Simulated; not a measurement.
# Capture of an electron: V_H in MgH₂

An H vacancy (V_H) in MgH₂ (P4₂/mnm), in a supercell of 216 atoms. It takes up an electron and goes from charge +1 to 0, without light: the energy goes into the lattice (PBEsol curves).

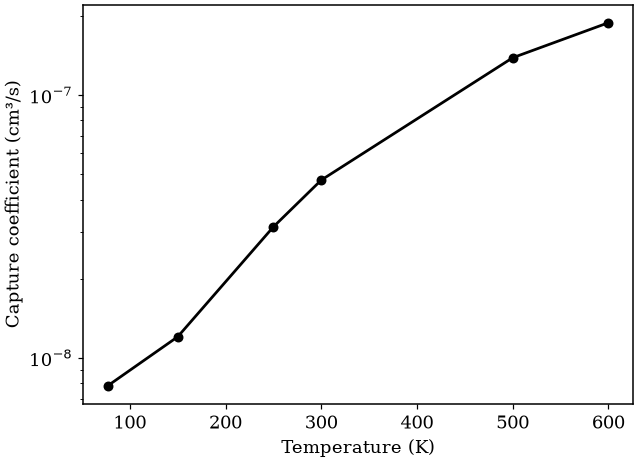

At 300 K the coefficient is 4.7 × 10⁻⁸ cm³/s. With 1 × 10¹⁶ such defects per cm³ a free electron would last about 2.1 × 10⁻⁹ s if nothing else caught it; capture with light isn't counted. From 77 to 600 K it changes by a factor of 24, upwards, as is usual for capture by vibrations. Only one effective coordinate of the defect is counted, no long-range polar vibration of the host. In PBEsol each capture sets 1.01 eV free, which goes into vibrations; as the gap is too small there, the true figure may well be larger. Such rates depend exponentially on the curves, so errors of a power of ten or more are common, and a semilocal functional misplaces the level.

Unless a measurement is named, the values are calculated.

Measured cost of this study's runs, whether or not they are used above, all on 4 threads of Arm Neoverse V2, shared host:

| run | level | formula | atoms | charge | k-mesh | cutoff | runs | wall time |
| --- | --- | --- | --- | --- | --- | --- | --- | --- |
| relaxation of atoms | PBEsol | Mg72H143 | 215 | +1 | 1×1×1 | 420 eV | 1 | 2.1 min |
| relaxation of atoms | PBEsol, spin-polarised | Mg72H143 | 215 | 0 | 1×1×1 | 420 eV | 1 | 4.3 min |
| relaxation of atoms | PBEsol | MgH2 | 12 | 0 | 3×3×2 | 420 eV | 1 | 0.84 s |
| SCF, from a saved state | PBEsol | Mg72H143 | 215 | +1 | 1×1×1 | 420 eV | 6 | 23 to 51 s each |
| SCF, from a saved state | PBEsol, spin-polarised | Mg72H143 | 215 | 0 | 1×1×1 | 420 eV | 6 | 48 s to 2.3 min each |
| SCF and fields at the nuclei, from a saved state | PBEsol, spin-polarised | Mg72H143 | 215 | 0 | 1×1×1 | 420 eV | 1 | 75 s |
| SCF | PBEsol | MgH2 | 12 | 0 | 3×3×2 | 420 eV | 1 | 0.61 s |
| SCF and bands | PBEsol | MgH2 | 6 | 0 | 6×6×9 | 420 eV | 2 | 2.3 s each |
| SCF | PBEsol, spin-polarised | Mg72H143 | 215 | 0 | 1×1×1 | 820 eV | 1 | 4.1 min |
| SCF, from a saved state | PBEsol, spin-polarised | Mg72H143 | 215 | 0 | 1×1×1 | 820 eV | 4 | 4.2 to 4.5 min each |
| SCF and states at listed k-points, from a saved state | PBEsol | MgH2 | 6 | 0 | 6×6×9 | 420 eV | 1 | 0.58 s |
| capture-carriers (post-processing) | PBEsol | Mg72H143 | 215 | 0 | – | – | 1 | 0.3 s |

Each time is that of one step. Some steps read the files of earlier runs, which need not all be listed here.
